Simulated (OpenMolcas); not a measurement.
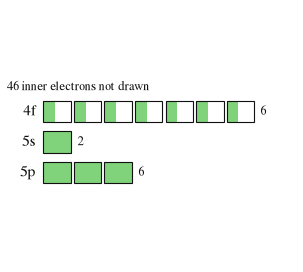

The outer shells of the leading configuration of the lowest level: a box for each of the 2l + 1 orbitals, shaded by the share of the shell that is filled, with the electron count at the right.

**Gd⁴⁺: multiconfigurational calculation (part 1 of 2)**

Gd⁴⁺. Computed at this level: state-averaged CASSCF, active space 6 electrons in the shell 4f, basis ANO-RCC-MB, X2C scalar Hamiltonian, spin-orbit coupling by RASSI with atomic mean-field integrals (OpenMolcas).

**Input file**
```
&GATEWAY
Coord
1

Gd 0.0 0.0 0.0
Basis=ANO-RCC-MB
Group=XYZ
NoMove
AngMom=0.0 0.0 0.0
AMFI
RX2C
&SEWARD
&RASSCF
FileOrb=start.orb
Symmetry=1
Spin=7
nActEl=6 0 0
Inactive=15 12
Ras2=0 7
CIRoot=7 7 1
SDav=7
CIMx=300
Iter=120 100
PrWF=0.3
OrbListing=Nothing
MaxOrb=0
Atom
>>> COPY $Project.JobIph JOB001
&RASSCF
FileOrb=start.orb
Symmetry=1
Spin=5
nActEl=6 0 0
Inactive=15 12
Ras2=0 7
CIRoot=140 140 1
SDav=140
CIMx=300
Iter=120 100
PrWF=0.3
OrbListing=Nothing
MaxOrb=0
Atom
>>> COPY $Project.JobIph JOB002
&RASSCF
FileOrb=start.orb
Symmetry=1
Spin=3
nActEl=6 0 0
Inactive=15 12
Ras2=0 7
CIRoot=132 132 1
SDav=588
CIMx=300
Iter=120 100
PrWF=0.3
OrbListing=Nothing
MaxOrb=0
Atom
CIOnly
>>> COPY $Project.JobIph JOB003
&RASSCF
FileOrb=start.orb
Symmetry=1
Spin=1
nActEl=6 0 0
Inactive=15 12
Ras2=0 7
CIRoot=132 132 1
SDav=490
CIMx=300
Iter=120 100
PrWF=0.3
OrbListing=Nothing
MaxOrb=0
Atom
CIOnly
>>> COPY $Project.JobIph JOB004
&RASSI
NrOfJobIphs=3 7 77 3
1 2 3 4 5 6 7
1 2 3 4 5 6 7 8 9 10 11 12 13 14 15 16 17 18 19 20 21 22 23 24 25 26 27
28 29 30 31 32 33 34 35 36 37 38 39 40 41 42 43 44 45 46 47 48 49 50 51
52 53 54 55 56 57 58 59 60 61 62 63 64 65 66 67 68 69 70 71 72 73 74 75
76 77
1 2 3
IphNames
JOB001
JOB002
JOB003
EJob
SpinOrbit
DIPRint=1.0
SOCoupling=1000.0
Subsets=2
MEES
Property=10
'ANGMOM' 1 'ANGMOM' 2 'ANGMOM' 3 'MLTPL  1' 1 'MLTPL  1' 2 'MLTPL  1' 3
'AMFI' 1 'AMFI' 2 'AMFI' 3 'MLTPL  2' 6
SOProperty=3
'ANGMOM' 1 'ANGMOM' 2 'ANGMOM' 3
```

The file start.orb holds starting orbitals from an earlier step. A driver script formed the levels outside the program, from RASSI's spin-orbit matrix and the active-space energies, averaged over the components of each term or state.

Run as:
```bash
OMP_NUM_THREADS=1 MOLCAS_MEM=2252 MOLCAS_PROJECT=a pymolcas a.inp > a.log  # once for each step of the input, in one work folder
```

**The program's output (extracts)**
```
--- SEWARD ---
Basis set label: GD.ANO-RCC...6S5P3D1F.

      Electronic valence basis set:
      ------------------
      Associated Effective Charge  64.000000 au
      Associated Actual Charge     64.000000 au
      Nuclear Model: Point charge

      Shell  nPrim  nBasis  Cartesian Spherical Contaminant
         s      25       6        X
         p      22       5        X
         d      15       3                 X
         f      11       1                 X
RX2C
                  Relativistic X2C integrals
                  Atomic mean-field integrals
--- RASSCF ---
Wave function specifications:
      -----------------------------

      Number of closed shell electrons          54
      Number of electrons in active shells       6
      Max number of holes in RAS1 space          0
      Max nr of electrons in RAS3 space          0
      Number of inactive orbitals               27
      Number of active orbitals                  7
      Number of secondary orbitals               9
      Spin quantum number                      3.0
      State symmetry                             1
Orbital specifications:
      -----------------------

      Symmetry species                           1   2
                                                ag  au
      Frozen orbitals                            0   0
      Inactive orbitals                         15  12
      Active orbitals                            0   7
      RAS1 orbitals                              0   0
      RAS2 orbitals                              0   7
      RAS3 orbitals                              0   0
      Secondary orbitals                         6   3
      Deleted orbitals                           0   0
      Number of basis functions                 21  22
      Number of CSFs                             7
      Number of root(s) required                 7
      Iter CI   SX   CI       RASSCF       Energy    max ROT     max BLB   max BLB  Level Ln srch  Step   QN
          iter iter root      energy       change     param      element    value   shift minimum  type update
 Nr of preliminary CI iterations:   1
      Total energies have been shifted. Add               -11000.00 au
        1   1    5    0  -263.94970904    0.00E+00   7.00E-02   10  20 2  3.01E-01*  0.00   0.00    SX    NO
        2   1    4    0  -264.04412250   -9.44E-02*  8.49E-03   10  20 2  3.46E-02*  0.00   0.00    SX    NO
        3   1    4    0  -264.04525741   -1.13E-03* -8.87E-04   12  22 2  3.61E-03*  0.00   0.00    SX    NO
        4   1    4    0  -264.04527027   -1.29E-05* -9.55E-05   12  22 2  3.89E-04*  0.00   0.00    SX    NO
        5   1    3    0  -264.04527043   -1.52E-07* -1.16E-05   12  22 2  4.22E-05   0.00   1.12    QN   YES
        6   1    1    0  -264.04527043   -1.82E-09  -8.22E-11   15  16 1  4.00E-08   0.00   1.00    QN   YES
      Convergence after  6 iterations
        7   1    1    0  -264.04527043   -1.09E-11  -8.22E-11   15  16 1  3.98E-08   0.00   1.00    QN   YES
      Natural orbitals and occupation numbers for root  1
      sym 2:   1.000000   1.000000   1.000000   1.000000   1.000000   0.000000   1.000000
      Natural orbitals and occupation numbers for root  2
      sym 2:   1.000000   1.000000   1.000000   1.000000   0.000000   1.000000   1.000000
      Natural orbitals and occupation numbers for root  3
      sym 2:   0.000000   1.000000   1.000000   1.000000   1.000000   1.000000   1.000000
::    RASSCF root number  1 Total energy: -11264.04527043
::    RASSCF root number  2 Total energy: -11264.04527043
::    RASSCF root number  3 Total energy: -11264.04527043
::    RASSCF root number  4 Total energy: -11264.04527043
::    RASSCF root number  5 Total energy: -11264.04527043
::    RASSCF root number  6 Total energy: -11264.04527043
::    RASSCF root number  7 Total energy: -11264.04527043
--- RASSCF ---
Wave function specifications:
      -----------------------------

      Number of closed shell electrons          54
      Number of electrons in active shells       6
      Max number of holes in RAS1 space          0
      Max nr of electrons in RAS3 space          0
      Number of inactive orbitals               27
      Number of active orbitals                  7
      Number of secondary orbitals               9
      Spin quantum number                      2.0
      State symmetry                             1
Orbital specifications:
      -----------------------

      Symmetry species                           1   2
                                                ag  au
      Frozen orbitals                            0   0
      Inactive orbitals                         15  12
      Active orbitals                            0   7
      RAS1 orbitals                              0   0
      RAS2 orbitals                              0   7
      RAS3 orbitals                              0   0
      Secondary orbitals                         6   3
      Deleted orbitals                           0   0
      Number of basis functions                 21  22
      Number of CSFs                           140
      Number of root(s) required               140
      Iter CI   SX   CI       RASSCF       Energy    max ROT     max BLB   max BLB  Level Ln srch  Step   QN
          iter iter root      energy       change     param      element    value   shift minimum  type update
 Nr of preliminary CI iterations:   1
      Total energies have been shifted. Add               -11000.00 au
        1   1    1    0  -263.81723384    0.00E+00   0.00E+00   15  16 1  3.96E-08   0.00   0.00    SX    NO
        2   1    1    0  -263.81723384   -7.28E-12   0.00E+00   15  16 1  3.96E-08   0.00   0.00    SX    NO
        3   1    1    0  -263.81723384    0.00E+00   0.00E+00   15  16 1  3.96E-08   0.00   0.00    SX    NO
        4   1    1    0  -263.81723384   -1.82E-12   0.00E+00   15  16 1  3.96E-08   0.00   0.00    SX    NO
      Convergence after  4 iterations
        5   1    1    0  -263.81723384    0.00E+00   0.00E+00   15  16 1  3.96E-08   0.00   0.00    SX    NO
      Natural orbitals and occupation numbers for root  1
      sym 2:   0.788308   0.819693   0.859327   0.938812   0.937558   0.871438   0.784865
      Natural orbitals and occupation numbers for root  2
      sym 2:   0.777452   0.777540   0.819693   0.924694   0.910121   0.908411   0.882089
      Natural orbitals and occupation numbers for root  3
      sym 2:   0.945323   0.819693   0.793496   0.853926   0.843639   0.798309   0.945614
::    RASSCF root number  1 Total energy: -11263.93236660
::    RASSCF root number  2 Total energy: -11263.93236660
::    RASSCF root number  3 Total energy: -11263.93236660
::    RASSCF root number  4 Total energy: -11263.93236660
::    RASSCF root number  5 Total energy: -11263.93236660
::    RASSCF root number  6 Total energy: -11263.91608683
::    RASSCF root number  7 Total energy: -11263.91608683
::    RASSCF root number  8 Total energy: -11263.91608683
::    RASSCF root number  9 Total energy: -11263.91608683
::    RASSCF root number 10 Total energy: -11263.91608683
::    RASSCF root number 11 Total energy: -11263.91608683
::    RASSCF root number 12 Total energy: -11263.91608683
::    RASSCF root number 13 Total energy: -11263.91608683
::    RASSCF root number 14 Total energy: -11263.91608683
::    RASSCF root number 15 Total energy: -11263.91608683
::    RASSCF root number 16 Total energy: -11263.91608683
::    RASSCF root number 17 Total energy: -11263.91608683
::    RASSCF root number 18 Total energy: -11263.91608683
::    RASSCF root number 19 Total energy: -11263.91608683
::    RASSCF root number 20 Total energy: -11263.91608683
::    RASSCF root number 21 Total energy: -11263.91608683
::    RASSCF root number 22 Total energy: -11263.91608683
::    RASSCF root number 23 Total energy: -11263.91017593
::    RASSCF root number 24 Total energy: -11263.91017593
::    RASSCF root number 25 Total energy: -11263.91017593
::    RASSCF root number 26 Total energy: -11263.91017593
::    RASSCF root number 27 Total energy: -11263.91017593
::    RASSCF root number 28 Total energy: -11263.91017593
::    RASSCF root number 29 Total energy: -11263.91017593
::    RASSCF root number 30 Total energy: -11263.91017593
--- RASSCF ---
Wave function specifications:
      -----------------------------

      Number of closed shell electrons          54
      Number of electrons in active shells       6
      Max number of holes in RAS1 space          0
      Max nr of electrons in RAS3 space          0
      Number of inactive orbitals               27
      Number of active orbitals                  7
      Number of secondary orbitals               9
      Spin quantum number                      1.0
      State symmetry                             1
Orbital specifications:
      -----------------------

      Symmetry species                           1   2
                                                ag  au
      Frozen orbitals                            0   0
      Inactive orbitals                         15  12
      Active orbitals                            0   7
      RAS1 orbitals                              0   0
      RAS2 orbitals                              0   7
      RAS3 orbitals                              0   0
      Secondary orbitals                         6   3
      Deleted orbitals                           0   0
      Number of basis functions                 21  22
      Number of CSFs                           588
      Number of root(s) required               132
      Iter CI   SX   CI       RASSCF       Energy    max ROT     max BLB   max BLB  Level Ln srch  Step   QN
          iter iter root      energy       change     param      element    value   shift minimum  type update
 Nr of preliminary CI iterations:   1
        1   1    0    0-11263.81694434    0.00E+00   0.00E+00   11  21 1  9.06E-06   0.00   0.00    SX    NO
      Natural orbitals and occupation numbers for root  1
      sym 2:   0.852315   0.853522   0.857143   0.863178   0.863178   0.857143   0.853522
      Natural orbitals and occupation numbers for root  2
      sym 2:   0.852315   0.853522   0.863178   0.853522   0.857143   0.863178   0.857143
      Natural orbitals and occupation numbers for root  3
      sym 2:   0.863178   0.863178   0.852315   0.857143   0.853522   0.853522   0.857143
::    RASSCF root number  1 Total energy: -11263.83699981
::    RASSCF root number  2 Total energy: -11263.83699981
::    RASSCF root number  3 Total energy: -11263.83699981
::    RASSCF root number  4 Total energy: -11263.83138095
::    RASSCF root number  5 Total energy: -11263.83138095
::    RASSCF root number  6 Total energy: -11263.83138095
::    RASSCF root number  7 Total energy: -11263.83138095
::    RASSCF root number  8 Total energy: -11263.83138095
::    RASSCF root number  9 Total energy: -11263.83138095
::    RASSCF root number 10 Total energy: -11263.83138095
::    RASSCF root number 11 Total energy: -11263.83138095
::    RASSCF root number 12 Total energy: -11263.83138095
::    RASSCF root number 13 Total energy: -11263.83138095
::    RASSCF root number 14 Total energy: -11263.83138095
::    RASSCF root number 15 Total energy: -11263.83138095
::    RASSCF root number 16 Total energy: -11263.83138095
::    RASSCF root number 17 Total energy: -11263.83138095
::    RASSCF root number 18 Total energy: -11263.83138095
::    RASSCF root number 19 Total energy: -11263.83138095
::    RASSCF root number 20 Total energy: -11263.83138095
::    RASSCF root number 21 Total energy: -11263.83138095
::    RASSCF root number 22 Total energy: -11263.83138095
::    RASSCF root number 23 Total energy: -11263.83138095
::    RASSCF root number 24 Total energy: -11263.83138095
::    RASSCF root number 25 Total energy: -11263.83138095
::    RASSCF root number 26 Total energy: -11263.83138095
::    RASSCF root number 27 Total energy: -11263.82694046
::    RASSCF root number 28 Total energy: -11263.82694046
::    RASSCF root number 29 Total energy: -11263.82694046
::    RASSCF root number 30 Total energy: -11263.82694046
--- RASSCF ---
Wave function specifications:
      -----------------------------

      Number of closed shell electrons          54
      Number of electrons in active shells       6
      Max number of holes in RAS1 space          0
      Max nr of electrons in RAS3 space          0
      Number of inactive orbitals               27
      Number of active orbitals                  7
      Number of secondary orbitals               9
      Spin quantum number                      0.0
      State symmetry                             1
Orbital specifications:
      -----------------------

      Symmetry species                           1   2
                                                ag  au
      Frozen orbitals                            0   0
      Inactive orbitals                         15  12
      Active orbitals                            0   7
      RAS1 orbitals                              0   0
      RAS2 orbitals                              0   7
      RAS3 orbitals                              0   0
      Secondary orbitals                         6   3
      Deleted orbitals                           0   0
      Number of basis functions                 21  22
      Number of CSFs                           490
      Number of root(s) required               132
      Iter CI   SX   CI       RASSCF       Energy    max ROT     max BLB   max BLB  Level Ln srch  Step   QN
          iter iter root      energy       change     param      element    value   shift minimum  type update
 Nr of preliminary CI iterations:   1
        1   1    0    0-11263.76705852    0.00E+00   0.00E+00   10  19 1 -1.35E-05   0.00   0.00    SX    NO
      Natural orbitals and occupation numbers for root  1
      sym 2:   0.857143   0.857143   0.857143   0.857143   0.857143   0.857143   0.857143
      Natural orbitals and occupation numbers for root  2
      sym 2:   0.701240   0.596538   0.759034   0.938375   1.059543   1.024157   0.921114
      Natural orbitals and occupation numbers for root  3
      sym 2:   0.299552   0.919040   0.862778   1.019924   0.840377   1.085546   0.972783
::    RASSCF root number  1 Total energy: -11263.79393250
::    RASSCF root number  2 Total energy: -11263.78954092
::    RASSCF root number  3 Total energy: -11263.78954092
::    RASSCF root number  4 Total energy: -11263.78954092
::    RASSCF root number  5 Total energy: -11263.78954092
::    RASSCF root number  6 Total energy: -11263.78954092
::    RASSCF root number  7 Total energy: -11263.78954092
::    RASSCF root number  8 Total energy: -11263.78954092
::    RASSCF root number  9 Total energy: -11263.78954092
::    RASSCF root number 10 Total energy: -11263.78954092
::    RASSCF root number 11 Total energy: -11263.78954092
::    RASSCF root number 12 Total energy: -11263.78954092
::    RASSCF root number 13 Total energy: -11263.78954092
::    RASSCF root number 14 Total energy: -11263.78954092
::    RASSCF root number 15 Total energy: -11263.78954092
::    RASSCF root number 16 Total energy: -11263.78954092
::    RASSCF root number 17 Total energy: -11263.78954092
::    RASSCF root number 18 Total energy: -11263.78954092
::    RASSCF root number 19 Total energy: -11263.78954092
::    RASSCF root number 20 Total energy: -11263.78954092
::    RASSCF root number 21 Total energy: -11263.78954092
::    RASSCF root number 22 Total energy: -11263.78954092
::    RASSCF root number 23 Total energy: -11263.78954092
::    RASSCF root number 24 Total energy: -11263.78954092
::    RASSCF root number 25 Total energy: -11263.78954092
::    RASSCF root number 26 Total energy: -11263.78954092
::    RASSCF root number 27 Total energy: -11263.78333423
::    RASSCF root number 28 Total energy: -11263.78333423
::    RASSCF root number 29 Total energy: -11263.78333423
::    RASSCF root number 30 Total energy: -11263.78333423
```

(Continued in part 2.) Outcome of the run: converged.

Run time: the OpenMolcas run behind this took 53 s (wall time) on one thread (processor not recorded).
